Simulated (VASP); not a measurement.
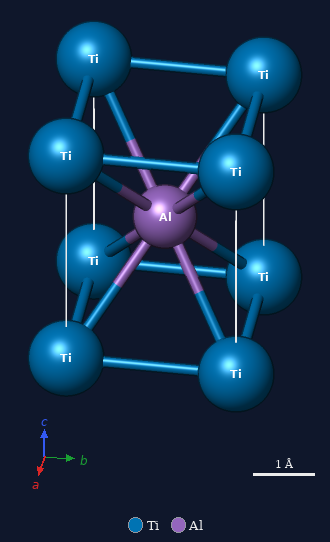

Figure 1. The input geometry (ball-and-stick view of the cell of the calculation, seen at an oblique angle). Near neighbours in the crystal (not all of them lie inside the picture): Ti has 8 Al at 2.85 Å and 4 Ti at 2.84 Å; Al has 4 Al at 2.84 Å and 8 Ti at 2.85 Å.

Geometry relaxation, with input and output: TiAl (part 1 of 2)

- system: TiAl (2 atoms in the cell)
- method: Kohn-Sham DFT of a periodic cell, PBE, VASP PAW PBE potentials, recommended, no spin polarisation (VASP 6.6.1)

The structure derives from an entry of the Crystallography Open Database. It belongs to a series of runs on one base structure; here: pressure_gpa = 0.

### INCAR
```
  ALGO = Normal
  EDIFF = 1E-6
  EDIFFG = -0.005
  ENCUT = 600
  GGA = PE
  IBRION = 2
  ISIF = 3
  ISMEAR = -1
  LASPH = True
  LCHARG = False
  LREAL = False
  LWAVE = False
  NELM = 80
  NSW = 60
  PREC = Accurate
  PSTRESS = 0
  SIGMA = 0.05
```

### KPOINTS
```
k-points
0
Gamma
  9 9 7
```

### POSCAR
```
TiAl
1.0
    2.8373000000      0.0000000000      0.0000000000
    0.0000000000      2.8373000000      0.0000000000
    0.0000000000      0.0000000000      4.0591000000
Ti Al
1 1
Direct
    0.0000000000      0.0000000000      0.0000000000
    0.5000000000      0.5000000000      0.5000000000
```

Run on 1 thread of Intel Xeon (Emerald Rapids), 450 GiB of memory available, shared host.

Run as:
```bash
cat potpaw_PBE.64/Ti_sv/POTCAR potpaw_PBE.64/Al/POTCAR > POTCAR
mpirun -np 1 vasp_std > vasp.out
```

### OSZICAR
```
N       E                     dE             d eps       ncg     rms          rms(c)
DAV:   1     0.971960917336E+02    0.97196E+02   -0.81235E+03  1320   0.152E+03
DAV:   2    -0.733301134926E+01   -0.10453E+03   -0.10195E+03  1323   0.351E+02
DAV:   3    -0.137672168469E+02   -0.64342E+01   -0.61871E+01  2147   0.834E+01
DAV:   4    -0.140082385320E+02   -0.24102E+00   -0.23774E+00  1660   0.140E+01
DAV:   5    -0.140183713089E+02   -0.10133E-01   -0.10122E-01  1920   0.257E+00    0.962E+00
DAV:   6    -0.125755419913E+02    0.14428E+01   -0.13392E+01  1618   0.391E+01    0.345E+00
DAV:   7    -0.124082722712E+02    0.16727E+00   -0.13120E+00  1524   0.122E+01    0.188E+00
DAV:   8    -0.123960903708E+02    0.12182E-01   -0.16367E-01  1463   0.454E+00    0.532E-01
DAV:   9    -0.123935490837E+02    0.25413E-02   -0.25797E-02  1500   0.212E+00    0.259E-01
DAV:  10    -0.123939081037E+02   -0.35902E-03   -0.17176E-03  1641   0.488E-01    0.545E-02
DAV:  11    -0.123938777614E+02    0.30342E-04   -0.34019E-04  1577   0.199E-01    0.445E-02
DAV:  12    -0.123938850014E+02   -0.72400E-05   -0.30285E-05  1519   0.659E-02    0.134E-02
DAV:  13    -0.123938850116E+02   -0.10188E-07   -0.19264E-06  1341   0.142E-02
   1 F= -.12393885E+02 E0= -.12385490E+02  d E =-.123939E+02
       N       E                     dE             d eps       ncg     rms          rms(c)
DAV:   1    -0.124201062735E+02   -0.26221E-01   -0.57260E-01  1554   0.123E+01    0.139E+00
DAV:   2    -0.123979264320E+02    0.22180E-01   -0.19424E-01  1581   0.563E+00    0.374E-01
DAV:   3    -0.123939666887E+02    0.39597E-02   -0.23587E-02  1564   0.144E+00    0.143E-01
DAV:   4    -0.123940287964E+02   -0.62108E-04   -0.38549E-03  1598   0.552E-01    0.838E-02
DAV:   5    -0.123943637434E+02   -0.33495E-03   -0.49602E-04  1791   0.181E-01    0.425E-02
DAV:   6    -0.123945223780E+02   -0.15863E-03   -0.46213E-04  2046   0.109E-01    0.255E-02
DAV:   7    -0.123945308381E+02   -0.84601E-05   -0.21105E-05  1456   0.494E-02    0.359E-03
DAV:   8    -0.123945305506E+02    0.28742E-06   -0.15017E-06  1176   0.123E-02
   2 F= -.12394531E+02 E0= -.12386203E+02  d E =-.645539E-03
       N       E                     dE             d eps       ncg     rms          rms(c)
DAV:   1    -0.123967201564E+02   -0.21893E-02   -0.46097E-02  1571   0.351E+00    0.399E-01
DAV:   2    -0.123949509050E+02    0.17693E-02   -0.16687E-02  1589   0.164E+00    0.109E-01
DAV:   3    -0.123945956742E+02    0.35523E-03   -0.21400E-03  1581   0.432E-01    0.394E-02
DAV:   4    -0.123946010314E+02   -0.53572E-05   -0.29558E-04  1563   0.151E-01    0.230E-02
DAV:   5    -0.123946256279E+02   -0.24597E-04   -0.39877E-05  1826   0.474E-02    0.138E-02
DAV:   6    -0.123946374086E+02   -0.11781E-04   -0.37130E-05  2017   0.318E-02    0.686E-03
DAV:   7    -0.123946376012E+02   -0.19253E-06   -0.18644E-06  1237   0.136E-02
   3 F= -.12394638E+02 E0= -.12386294E+02  d E =-.752590E-03
       N       E                     dE             d eps       ncg     rms          rms(c)
DAV:   1    -0.123959572801E+02   -0.13199E-02   -0.40750E-02  1362   0.332E+00    0.236E-01
DAV:   2    -0.123951208054E+02    0.83647E-03   -0.42773E-03  1443   0.749E-01    0.103E-01
DAV:   3    -0.123949477023E+02    0.17310E-03   -0.58581E-04  1538   0.284E-01    0.530E-02
DAV:   4    -0.123949026515E+02    0.45051E-04   -0.10847E-04  1770   0.115E-01    0.106E-02
DAV:   5    -0.123949018190E+02    0.83247E-06   -0.11471E-05  1511   0.355E-02    0.486E-03
DAV:   6    -0.123949015948E+02    0.22416E-06   -0.10220E-06  1003   0.132E-02
   4 F= -.12394902E+02 E0= -.12386593E+02  d E =-.263994E-03
       N       E                     dE             d eps       ncg     rms          rms(c)
DAV:   1    -0.123952429682E+02   -0.34115E-03   -0.10741E-02  1365   0.170E+00    0.121E-01
DAV:   2    -0.123950228573E+02    0.22011E-03   -0.11347E-03  1443   0.383E-01    0.530E-02
DAV:   3    -0.123949772493E+02    0.45608E-04   -0.15499E-04  1555   0.146E-01    0.272E-02
DAV:   4    -0.123949652627E+02    0.11987E-04   -0.28374E-05  1748   0.593E-02    0.533E-03
DAV:   5    -0.123949649423E+02    0.32041E-06   -0.30984E-06  1433   0.181E-02
   5 F= -.12394965E+02 E0= -.12386674E+02  d E =-.327341E-03
       N       E                     dE             d eps       ncg     rms          rms(c)
DAV:   1    -0.123960602220E+02   -0.10950E-02   -0.42663E-02  1365   0.340E+00    0.241E-01
DAV:   2    -0.123951878689E+02    0.87235E-03   -0.44744E-03  1443   0.768E-01    0.106E-01
DAV:   3    -0.123950054620E+02    0.18241E-03   -0.61667E-04  1549   0.292E-01    0.545E-02
DAV:   4    -0.123949573776E+02    0.48084E-04   -0.11337E-04  1756   0.118E-01    0.107E-02
DAV:   5    -0.123949565250E+02    0.85259E-06   -0.12566E-05  1513   0.365E-02    0.497E-03
DAV:   6    -0.123949562941E+02    0.23094E-06   -0.10071E-06  1009   0.132E-02
   6 F= -.12394956E+02 E0= -.12386686E+02  d E =-.318693E-03
       N       E                     dE             d eps       ncg     rms          rms(c)
DAV:   1    -0.123953003839E+02   -0.34386E-03   -0.12245E-02  1365   0.182E+00    0.130E-01
DAV:   2    -0.123950497540E+02    0.25063E-03   -0.13041E-03  1443   0.407E-01    0.569E-02
DAV:   3    -0.123949968670E+02    0.52887E-04   -0.17950E-04  1543   0.158E-01    0.293E-02
DAV:   4    -0.123949830046E+02    0.13862E-04   -0.32456E-05  1743   0.635E-02    0.569E-03
DAV:   5    -0.123949830883E+02   -0.83736E-07   -0.34560E-06  1434   0.193E-02
   7 F= -.12394983E+02 E0= -.12386702E+02  d E =-.345487E-03
```

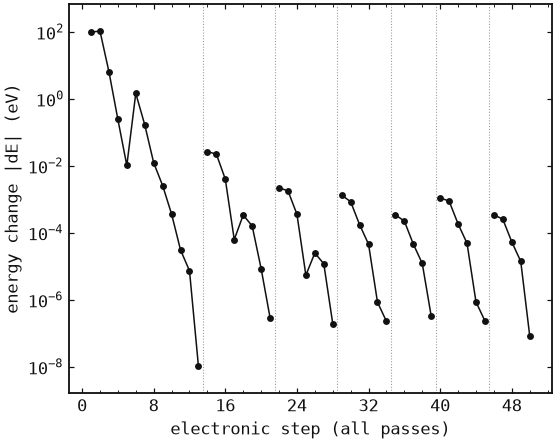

Figure 2. Convergence of the self-consistent field: energy change |dE| against the electronic step. Each stretch between dotted lines is the SCF of one geometry step of a relaxation. The 7 ionic steps take 5 to 13 electronic steps each. The density is held fixed in the first few steps, and dE rises again when its update begins.

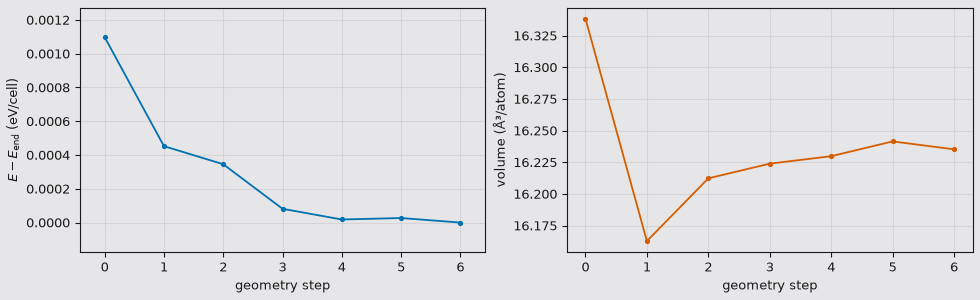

Figure 3. Progress of the relaxation, step by step (steps are counted from 0).

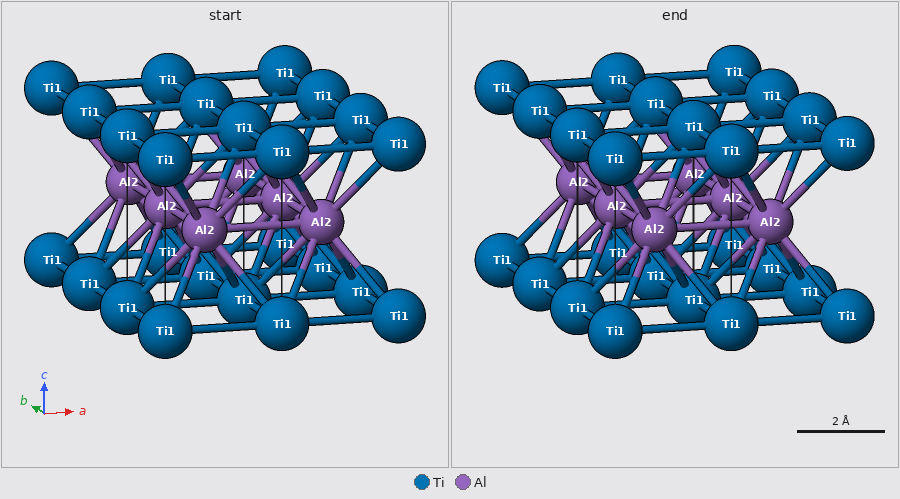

Figure 4. Before (left) and after (right) the relaxation, at one scale (ball-and-stick view of the cell of the calculation, repeated 2 × 3 × 1, seen slightly off an axis). The atoms keep their places relative to the cell (all moves are under 0.005 Å). The volume changes by −0.6 %, with a = b 2.837 → 2.821 Å (−0.6 %), c 4.059 → 4.079 Å (+0.5 %). Among the contacts that change: Ti1–Ti1 2.837 → 2.821 Å, Al2–Al2 2.837 → 2.821 Å. The space group stays P4/mmm (No. 123). The energy falls by 1.1 meV per cell of the calculation in 6 geometry steps. All forces vanish by symmetry, so only the cell relaxes. (Atoms are counted from 1 in the order of the input.)

### Parts of OUTCAR
```
EDIFF = 1E-6
   EDIFFG = -0.005
   ENCUT = 600
   GGA = PE
   IBRION = 2
   ISIF = 3
   ISMEAR = -1
   LASPH = True
   LREAL = False
   NELM = 80
   NSW = 60
   PREC = Accurate
   PSTRESS = 0

 ion  position               nearest neighbor table
   1  0.000  0.000  0.000-   2 2.85   2 2.85   2 2.85   2 2.85   2 2.85   2 2.85   2 2.85   2 2.85

   2  0.500  0.500  0.500-   1 2.85   1 2.85   1 2.85   1 2.85   1 2.85   1 2.85   1 2.85   1 2.85

  LATTYP: Found a simple tetragonal cell.
 ALAT       =     2.8373000000
 C/A-ratio  =     1.4306206605

  Lattice vectors:

 A1 = (   2.8373000000,   0.0000000000,   0.0000000000)
 A2 = (   0.0000000000,   2.8373000000,   0.0000000000)
 A3 = (   0.0000000000,   0.0000000000,   4.0591000000)

Analysis of symmetry for initial positions (statically):
=====================================================================
 Subroutine PRICEL returns:
 Original cell was already a primitive cell.

 Routine SETGRP: Setting up the symmetry group for a
 simple tetragonal supercell.

 Subroutine GETGRP returns: Found 16 space group operations
 (whereof 16 operations were pure point group operations)
 out of a pool of 16 trial point group operations.

The static configuration has the point symmetry D_4h.

Analysis of symmetry for dynamics (positions and initial velocities):
=====================================================================
 Subroutine PRICEL returns:
 Original cell was already a primitive cell.

 Routine SETGRP: Setting up the symmetry group for a
 simple tetragonal supercell.

 Subroutine GETGRP returns: Found 16 space group operations
 (whereof 16 operations were pure point group operations)
 out of a pool of 16 trial point group operations.

The dynamic configuration has the point symmetry D_4h.

 Subroutine INISYM returns: Found 16 space group operations
 (whereof 16 operations are pure point group operations),
 and found     1 'primitive' translations

----------------------------------------------------------------------------------------

                                     Primitive cell

  volume of cell :      32.6769

  direct lattice vectors                    reciprocal lattice vectors
     2.837300000  0.000000000  0.000000000     0.352447750  0.000000000  0.000000000
     0.000000000  2.837300000  0.000000000     0.000000000  0.352447750  0.000000000
     0.000000000  0.000000000  4.059100000     0.000000000  0.000000000  0.246360031

  length of vectors
     2.837300000  2.837300000  4.059100000     0.352447750  0.352447750  0.246360031

  position of ions in fractional coordinates (direct lattice)
     0.000000000  0.000000000  0.000000000
     0.500000000  0.500000000  0.500000000

  ion indices of the primitive-cell ions
   primitive index   ion index
                 1           1
                 2           2

----------------------------------------------------------------------------------------

 KPOINTS: k-points

Automatic generation of k-mesh.
 Grid dimensions read from file:
 generate k-points for:    9    9    7

 Generating k-lattice:

  Cartesian coordinates                     Fractional coordinates (reciprocal lattice)
     0.039160861  0.000000000  0.000000000     0.111111111  0.000000000  0.000000000
     0.000000000  0.039160861  0.000000000     0.000000000  0.111111111  0.000000000
     0.000000000  0.000000000  0.035194290     0.000000000  0.000000000  0.142857143

  Length of vectors
     0.039160861  0.039160861  0.035194290

  Shift w.r.t. Gamma in fractional coordinates (k-lattice)
     0.000000000  0.000000000  0.000000000

 Subroutine IBZKPT returns following result:
 ===========================================

 Found     60 irreducible k-points:

 Following reciprocal coordinates:
            Coordinates               Weight
  0.000000  0.000000  0.000000      1.000000
  0.111111  0.000000  0.000000      4.000000
  0.222222  0.000000  0.000000      4.000000
  0.333333  0.000000  0.000000      4.000000
  0.444444  0.000000  0.000000      4.000000
  0.111111  0.111111  0.000000      4.000000
  0.222222  0.111111  0.000000      8.000000
  0.333333  0.111111  0.000000      8.000000
  0.444444  0.111111  0.000000      8.000000
  0.222222  0.222222  0.000000      4.000000
  0.333333  0.222222  0.000000      8.000000
  0.444444  0.222222  0.000000      8.000000
  0.333333  0.333333  0.000000      4.000000
  0.444444  0.333333  0.000000      8.000000
  0.444444  0.444444  0.000000      4.000000
  0.000000  0.000000  0.142857      2.000000
  0.111111  0.000000  0.142857      8.000000
  0.222222  0.000000  0.142857      8.000000
  0.333333  0.000000  0.142857      8.000000
  0.444444  0.000000  0.142857      8.000000
  0.111111  0.111111  0.142857      8.000000
  0.222222  0.111111  0.142857     16.000000
  0.333333  0.111111  0.142857     16.000000
  0.444444  0.111111  0.142857     16.000000
 [... further k-points ...]
   k-points           NKPTS =     60   k-points in BZ     NKDIM =     60   number of bands    NBANDS=     11
   number of dos      NEDOS =    301   number of ions     NIONS =      2
   total plane-waves  NPLWV =  18432
   dimension x,y,z NGX =    24 NGY =   24 NGZ =   32
   dimension x,y,z NGXF=    48 NGYF=   48 NGZF=   64
   ions per type =               1   1
   NGX,Y,Z   is equivalent  to a cutoff of  14.06, 14.06, 13.11 a.u.
   NGXF,Y,Z  is equivalent  to a cutoff of  28.12, 28.12, 26.21 a.u.
 SYSTEM =  unknown system
   PREC   = accura    normal or accurate (medium, high low for compatibility)
   ISTART =      0    job   : 0-new  1-cont  2-samecut
   ICHARG =      2    charge: 1-file 2-atom 10-const
   ISPIN  =      1    spin polarized calculation?
   LNONCOLLINEAR =      F non collinear calculations
   LSORBIT =      F    spin-orbit coupling
   LASPH  =      T    aspherical Exc in radial PAW
   ENCUT  =  600.0 eV  44.10 Ry    6.64 a.u.   5.67  5.67  8.11*2*pi/ulx,y,z
   NELM   =     80;   NELMIN=  2; NELMDL= -5     # of ELM steps
   EDIFF  = 0.1E-05   stopping-criterion for ELM
   LREAL  =      F    real-space projection
   EDIFFG = -.5E-02   stopping-criterion for IOM
   NSW    =     60    number of steps for IOM
   IBRION =      2    ionic relax: 0-MD 1-quasi-New 2-CG
   NFREE  =      1    steps in history (QN), initial steepest desc. (CG)
   ISIF   =      3    stress and relaxation
   ISYM   =      2    0-nonsym 1-usesym 2-fastsym
   POTIM  = 0.5000    time-step for ionic-motion
   TEBEG  =    0.0;   TEEND  =   0.0 temperature during run
   PSTRESS=    0.0 pullay stress
   NELECT =      15.0000    total number of electrons
   NUPDOWN=      -1.0000    fix difference up-down
   EMIN   =  10.00;   EMAX   =-10.00  energy-range for DOS
   EFERMI =   0.00;   METHOD = LEGACY
   ISMEAR =    -1;   SIGMA  =   0.05  broadening in eV -4-tet -1-fermi 0-gaus
   EFERMI_NEDOS =   21; number of points for ismear=-14 and -15
   IALGO  =     38    algorithm
   IMIX   =      4    mixing-type and parameters
     AMIX     =   0.40;   BMIX     =  1.00
     AMIX_MAG =   1.60;   BMIX_MAG =  1.00
  volume/ion in A,a.u.               =      16.34       110.26
  Fermi-wavevector in a.u.,A,eV,Ry     =   1.262870  2.386477 21.699109  1.594840
  Thomas-Fermi vector in A             =   2.396256
   LORBIT       =      0    0 simple, 1 ext, 2 COOP (PROOUT), +10 PAW based schemes
   GGA     = PE    functional components
   LHFCALC =     F    Hartree Fock is set to
   AEXX    =    0.0000 exact exchange contribution
   IVDW    =     0    specifies the selected vdW correction
   LEPSILON=     F    determine dielectric tensor
   LRPA    =     F    only Hartree local field effects (RPA)
 conjugate gradient relaxation of ions
 non-spin polarized calculation
  energy-cutoff  :      600.00
  volume of cell :       32.68
 maximum number of plane-waves:      1109
 NGX is ok and might be reduce to    24
   NGX = 11   NGY = 11   NGZ = 17

--------------------------------------- Ionic step        1  -------------------------------------------

 number of electron      14.9999999 magnetization

 Free energy of the ion-electron system (eV)
  ---------------------------------------------------
  ext. energy  EPLUGINS =         0.00000000
  ---------------------------------------------------
  free energy    TOTEN  =       -12.39388501 eV

  energy without entropy =      -12.37709594  energy(sigma->0) =      -12.38549048

------------------------ aborting loop because EDIFF is reached ----------------------------------------

  FORCE on cell =-STRESS in cart. coord.  units (eV):
  Direction    XX          YY          ZZ          XY          YZ          ZX
  --------------------------------------------------------------------------------------
  -------------------------------------------------------------------------------------
  Total       -0.2103737     -0.2103737     -0.0263055      0.0000000     -0.0000000      0.0000000
  in kB      -10.3148221    -10.3148221     -1.2897821      0.0000000     -0.0000000      0.0000000
  external PRESSURE =      -7.3064754 kB  Pullay stress =       0.0000000 kB

 VOLUME and BASIS-vectors are now :
 -----------------------------------------------------------------------------
  energy-cutoff  :      600.00
  volume of cell :       32.68
      direct lattice vectors                 reciprocal lattice vectors
     2.837300000  0.000000000  0.000000000     0.352447750  0.000000000  0.000000000
     0.000000000  2.837300000  0.000000000     0.000000000  0.352447750  0.000000000
     0.000000000  0.000000000  4.059100000     0.000000000  0.000000000  0.246360031

 POSITION                                       TOTAL-FORCE (eV/Angst)
```
